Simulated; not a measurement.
# ZrO2 (P4_2/nmc): band gap by G0W0 on PBE

Wanted: the gap of ZrO2 (P4_2/nmc) with a many-body correction, and the time that it takes.

Calculated with an electronic-structure code; PBE, then G0W0 on it, plane waves, PAW.

### 1. Set-up

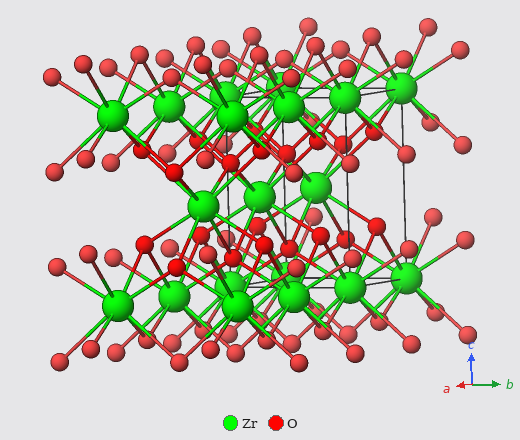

The starting structure, seen slightly off an axis (zirconium green, oxygen red). 3×1×1 cells are drawn. Some periodic images of atoms are drawn too.

Coordinates:

```cif
data_structure
_symmetry_space_group_name_H-M 'P4_2/nmc:1'
_symmetry_Int_Tables_number 137
_cell_length_a 3.5961
_cell_length_b 3.5961
_cell_length_c 5.1770
_cell_angle_alpha 90.000
_cell_angle_beta 90.000
_cell_angle_gamma 90.000
_cell_volume 66.95
loop_
_atom_site_label
_atom_site_type_symbol
_atom_site_symmetry_multiplicity
_atom_site_Wyckoff_symbol
_atom_site_fract_x
_atom_site_fract_y
_atom_site_fract_z
_atom_site_occupancy
Zr1 Zr 2 a 0.00000 0.00000 0.00000 1
O1 O 4 d 0.00000 0.50000 0.20300 1
```

The cell and positions come from the Crystallography Open Database and are kept as given unless a step says otherwise. This is not the form that ZrO2 usually takes at ambient conditions.

### 2. Bands along the symmetry lines

Levels along a band path and on the mesh show where this functional puts the band edges.

This step: DFT, PBE, plane waves, PAW; PAW set soft_1.

Contents of input.yaml:

```yaml
crystal:
  lattice:
    - [3.5961, 0.0, 0.0]
    - [0.0, 3.5961, 0.0]
    - [0.0, 0.0, 5.177]
  atoms:
    - { symbol: Zr, position: [0.0, 0.0, 0.0] }
    - { symbol: Zr, position: [0.5, 0.5, 0.5] }
    - { symbol: O, position: [0.0, 0.5, 0.203] }
    - { symbol: O, position: [0.0, 0.5, 0.703] }
    - { symbol: O, position: [0.5, 0.0, 0.297] }
    - { symbol: O, position: [0.5, 0.0, 0.797] }
kpoints:
  mp_grid: { grid: [6, 6, 4] }
  band_path:
    path:
      - [[0.0, 0.0, 0.0], [0.0, 0.5, 0.0], [0.5, 0.5, 0.0], [0.0, 0.0, 0.0], [0.0, 0.0, 0.5], [0.0, 0.5, 0.5], [0.5, 0.5, 0.5], [0.0, 0.0, 0.5]]
      - [[0.0, 0.5, 0.0], [0.0, 0.5, 0.5]]
      - [[0.5, 0.5, 0.0], [0.5, 0.5, 0.5]]
    npoints: 10
hamiltonian:
  xc: pbe
  pseudopotentials: { kind: paw, paw: { folder: soft_1 } }
scf:
  occupations: { method: fermi_dirac, width: 0.02 }
  n_extra_bands: 6
output:
  eigenvalues: true
  forces: true
  stress: true
  write_density: true
  write_potential: true
  elf: true
  volumetric_format: npy
```

Run with:

```sh
$ dft run input.yaml --threads 3 --pin off --max-ram 92160MiB --backend cuda --events-out ev --progress --plain --runs-dir out --devices 1 --max-vram 13GiB
```

Numbers of over 12 decimals in the logs are rounded to 6 here.

Output:

```text
scf.n_extra_bands = 6 over 24 filled bands (N_el = 48.0): the run solves 30 bands
GPUs: using 1 of 1 available (devices: 1).
Engine: dft, x86_64-unknown-linux-gnu
Pseudopotentials: kind: paw
Pseudopotential: Zr, paw, valence charge 12, recommended cutoff 420 eV (normal), soft_1/Zr.paw
Pseudopotential: O, paw, valence charge 6, recommended cutoff 420 eV (normal), soft_1/O.paw
Functional definition: PBE
  parameter kappa = 0.804
  parameter beta = 0.066725
  exchange = pbe_x(kappa = kappa, mu = beta*pi^2/3)
  correlation = pbe_c(beta = beta)
device memory: the entry about to start is reckoned to put 1.2 GiB on a device that reports 39.1 GiB free (of which the cap on the GPU budget leaves the run 13.0 GiB)
GPU FFT provider: cuFFT
GPU libraries: cuBLAS 13.8.2, cuFFT 12.4.0, cuSOLVER 12.3.4
Crystal: 6 atoms, lattice volume = 66.949 Å³
Basis set: ecut = 420 eV, 1297 PW (Γ), exchange–correlation on 50×50×72 points (8 copies of the dense FFT grid, shifted against one another)
Bands: 30, of which v1, the nominal top of the filled ones, is band 24 counted from 1 (23 counted from 0)
Symmetry: 16 space group operations
Space group: P42/nmc (ITA 137), of the structure as read, at distance tolerance 4.1e-5 Å
k-points: 30 of 144
Non-local potential: Zr, projectors of the file, l = 0: 3, l = 1: 2, l = 2: 2, l = 3: 1
Non-local potential: O, projectors of the file, l = 0: 2, l = 1: 2, l = 2: 1
PAW form: soft (Blöchl's): semilocal exchange-correlation on the pseudo side does not see the compensation charge
PAW one-centre angular grid: Zr, 590 points (default); XC on 64 Gauss nodes
PAW one-centre angular grid: O, 110 points (default); XC on 64 Gauss nodes
Initial density: superposition of atomic densities (chi_scale 0.1, normalization cell, long waves kept (reshape's long-wave potential 0.00 eV rms))
Initial wavefunctions: pseudopotential atomic-orbital guess
GPU buffer pool allocated for 22500 grid points (all kernels)
GPU transforms: local potential and band sums: pruned to the plane-wave sphere, on 25×25×36
Functional: x = pbe(κ = 0.804, μ = 0.219515), c = pbe(β = 0.066725)
SCF iter   1: F=—  HF=-10648.066571 eV  |F-HF|=—  |Δ(HF+E_count)|=         —  Δρ=5.97e-2  dr2=2.22e0  ethr=3.10e-3  ⟨swp⟩=5.9  Hψ=3721  notcnv=0
preconditioner: auto → Resta (q_TF=auto, 2.581 Å⁻¹)  ε∞=4.2  [insulator: Δε(μ)=4.253 eV  Ē_g=16.939 eV  σ=0.020 eV  W_gap=1.00  n_scr=20 (ndim 8)  ℏωp=30.1 eV  f_vac=0.000  D(μ)=0.00/eV (n_scr^D=0)  ε∞_Penn≈4.2]
SCF iter   2: F=—  HF=-10647.873100 eV  |F-HF|=—  |Δ(HF+E_count)|=   1.93e-1  Δρ=3.41e-2  dr2=5.39e-1  ethr=3.10e-3  ⟨swp⟩=2.3  Hψ=1568  notcnv=0  defer=56
SCF iter   3: F=—  HF=-10647.878314 eV  |F-HF|=—  |Δ(HF+E_count)|=   5.21e-3  Δρ=1.46e-2  dr2=1.74e-1  ethr=1.12e-3  ⟨swp⟩=2.1  Hψ=1323  notcnv=0  defer=60
SCF iter   4: F=—  HF=-10647.869596 eV  |F-HF|=—  |Δ(HF+E_count)|=   8.72e-3  Δρ=3.23e-3  dr2=6.31e-3  ethr=3.62e-4  ⟨swp⟩=2.0  Hψ=1440  notcnv=0  defer=60
SCF iter   5: F=—  HF=-10647.875575 eV  |F-HF|=—  |Δ(HF+E_count)|=   5.98e-3  Δρ=6.39e-4  dr2=2.53e-4  ethr=1.31e-5  ⟨swp⟩=2.0  Hψ=1315  notcnv=0  defer=60
SCF iter   6: F=—  HF=-10647.875867 eV  |F-HF|=—  |Δ(HF+E_count)|=   2.92e-4  Δρ=1.38e-4  dr2=8.98e-6  ethr=5.28e-7  ⟨swp⟩=2.4  Hψ=1446  notcnv=0  defer=60
SCF iter   7: F=—  HF=-10647.875955 eV  |F-HF|=—  |Δ(HF+E_count)|=   8.75e-5  Δρ=1.69e-5  dr2=1.01e-7  ethr=2.08e-10  ⟨swp⟩=12.8  Hψ=7521  notcnv=0
SCF iter   8: F=-10647.875955 eV  HF=-10647.875955 eV  |F-HF|=7.71e-9  |Δ(HF+E_count)|=   4.39e-7  Δρ=2.27e-6  dr2=1.57e-9  ethr=2.08e-10  ⟨swp⟩=10.0  Hψ=6374  notcnv=0
SCF 1 converged in 8 iterations: F = -10647.875955 eV  dr2 = 1.57e-9
  greatest PAW one-centre occupation: 0.997 electrons in one spin orbital (limit 2), on the Zr atom at site 1 (counted from 0), in its partial waves of l = 0
device memory: the entry about to start is reckoned to put 2.5 GiB on a device that reports 39.2 GiB free (of which the cap on the GPU budget leaves the run 13.0 GiB)
NSCF: frozen V_eff on 93 k-points, pencils in batches of 32, up to order 132
SCF converged after 8 iterations
Free energy (F): -10647.875955 eV
Harris-Foulkes:  -10647.875955 eV  (|F-HF|=7.71e-9)
Internal energy: -10647.875955 eV  (E = F + TS)
E sigma→0 (E₀):  -10647.875955 eV
Fermi energy:    13.297090 eV
--- Per-component energies (eV) ---
  E_band       = -138.526560
  E_kinetic    = 1313.153005
  E_local      = -2271.389125  (includes V_loc(G=0)·N_el)
  E_nonlocal   = 353.002171
  E_hartree    = 782.456317
  E_xc         = -600.686822
  E_vxc        = -737.499507  (∫ρ·V_xc dr)
  E_paw        = -6577.544180  (= ΣΔE_a)
  E_vpaw       = -360.708995  (= ΣTr[D̂ρ^β])
  E_aug_tail   = 0.003083  (compensation charges beyond the density's cutoff)
  E_ewald      = -3646.870405
  E_smearing   = -0.000000  (= −TS)
  E_closure    = -0.000000  (closes the sum)
  Σ components = -10647.875955   (vs F -10647.875955, Δ=0.00e0)
--- Forces (eV/Å), atoms counted from 1 ---
  atom   1  Zr     0.00000000     0.00000000    -0.00000000
  atom   2  Zr     0.00000000     0.00000000     0.00000000
  atom   3  O      0.00000000     0.00000000    -0.04744151
  atom   4  O      0.00000000     0.00000000    -0.04744151
  atom   5  O      0.00000000     0.00000000     0.04744151
  atom   6  O      0.00000000     0.00000000     0.04744151
  max |Σ_I F_I| component: 4.16e-17 eV/Å
--- Stress (GPa, compression-positive) ---
        4.916058       0.000000       0.000000
        0.000000       4.916058       0.000000
        0.000000       0.000000       5.889817
  P = ⅓ Tr σ = 5.2406 GPa (52.406 kbar)
--- Band table (eV; the first three rows and the last of 30) ---
  k-point 0: bands = [... 20 lower, 10.7261, 11.1513, 11.1513, 11.1525, 15.2874, 15.8091, 16.3963, 16.5369, ... 2 higher]
  k-point 1: bands = [... 20 lower, 10.4524, 10.4524, 11.1948, 11.1948, 15.4442, 16.0376, 16.3215, 16.4660, ... 2 higher]
  k-point 2: bands = [... 20 lower, 10.7685, 10.7685, 11.2379, 11.2379, 15.8543, 15.8543, 16.4266, 16.4266, ... 2 higher]
  k-point 29: bands = [... 20 lower, 9.8833, 9.8833, 11.2333, 11.2333, 16.4406, 16.4406, 16.8489, 16.8489, ... 2 higher]
```

Elapsed: 8.2 s, on 1 × NVIDIA H100 80GB HBM3 (shared by 6 runs) with 3 threads of AMD EPYC 7R13 (Zen 3), shared host; peak memory 0.93 GiB.

This step gave:

```yaml
pressure: 5.241 GPa
filled_bands: 24
gap: 4.019 eV
valence_top_at: k = (0.200, 0.200, 0.000)
conduction_bottom_at: Γ
least_direct_gap: 4.135 eV
```

Over mesh and path the gap is 4.019 eV, from k = (0.200, 0.200, 0.000) to k = Γ. The least direct gap found is 4.135 eV, at k = Γ. On the 6×6×4 mesh alone the same run gives 4.034 eV, so that mesh misses an edge of PBE: 4.034 − 4.019 = +0.015 eV. The pressure in this cell is 5 GPa; the cell is kept.

The electronic bands at the labelled points (eV, zero at the top of the highest nominally filled band):

| point | band 21 | band 22 | band 23 | band 24 | band 25 | band 26 | band 27 | band 28 |
| --- | --- | --- | --- | --- | --- | --- | --- | --- |
| Γ | -0.54 | -0.12 | -0.12 | -0.12 | 4.02 | 4.54 | 5.13 | 5.27 |
| X | -1.44 | -1.44 | -0.11 | -0.11 | 4.44 | 4.44 | 5.38 | 5.38 |
| M | -0.86 | -0.86 | -0.29 | -0.29 | 5.13 | 5.13 | 5.33 | 5.33 |
| Γ | -0.54 | -0.12 | -0.12 | -0.12 | 4.02 | 4.54 | 5.13 | 5.27 |
| Z | -0.50 | -0.50 | -0.03 | -0.03 | 4.59 | 4.59 | 5.16 | 5.16 |
| R | -1.28 | -1.28 | -0.90 | -0.90 | 4.56 | 4.56 | 4.82 | 4.82 |
| A | -1.39 | -1.39 | -0.04 | -0.04 | 5.17 | 5.17 | 5.58 | 5.58 |
| Z | -0.50 | -0.50 | -0.03 | -0.03 | 4.59 | 4.59 | 5.16 | 5.16 |
| jump to X | -1.44 | -1.44 | -0.11 | -0.11 | 4.44 | 4.44 | 5.38 | 5.38 |
| R | -1.28 | -1.28 | -0.90 | -0.90 | 4.56 | 4.56 | 4.82 | 4.82 |
| jump to M | -0.86 | -0.86 | -0.29 | -0.29 | 5.13 | 5.13 | 5.33 | 5.33 |
| A | -1.39 | -1.39 | -0.04 | -0.04 | 5.17 | 5.17 | 5.58 | 5.58 |

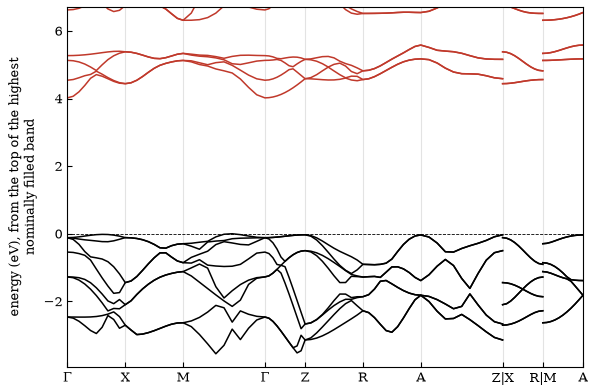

Electronic bands along the path; lines of filled and empty bands in two colours.

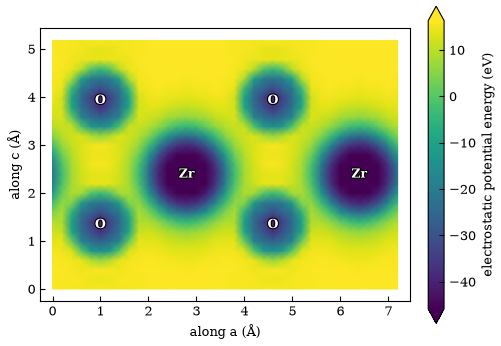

Electrostatic potential energy in the ac plane at fractional y = 0.000, with atoms of Zr and O within 0.2 Å of it. With pseudopotentials it is smooth inside the atoms' cores, unlike the true potential. The map starts off the cell's origin, so that atoms lie inside it.

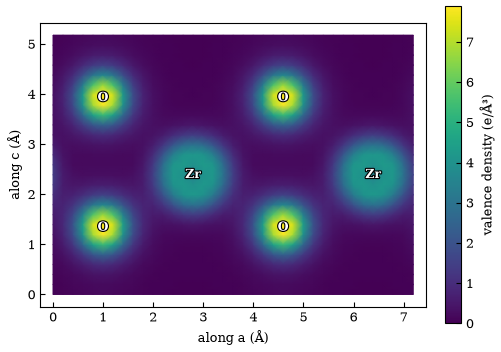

Valence density in the ac plane at fractional y = 0.000, with atoms of Zr and O within 0.2 Å of it. It is the smooth field of the valence electrons, not physical close to the nuclei. The map starts off the cell's origin, so that atoms lie inside it.

[end of part 1 of 3]

[Paths, hosts, dates, memory and timing lines, banners, echoed tables and standing remarks are left out of the program output.]

[Logs are printed without paths, hosts, clocks, repeated set-up lines and the standing remarks that a program may print on its own settings, such as how far it seeks lower states.]

[Runs of the session that timed out or met a known fault of the program may be left out.]

[Cells called generated may have been cut or substituted from an entry of the Crystallography Open Database or the Materials Project.]

[Hosts, paths, dates, database ids (printed as entryN), source tags and the programs' standing remarks are cut or masked in the printed files.]

[Where an RPA ε∞ is given, it is that of the G0W0 mesh and is not shown converged in it. Names of k-points follow the symmetry that the program found, which can be lower than the space group named. Band edges on a path are those of the sampled points; other points can move an edge, and change direct to indirect where valleys lie close.]

[Hybrid gaps are those of their k-mesh and are not shown converged in it.]
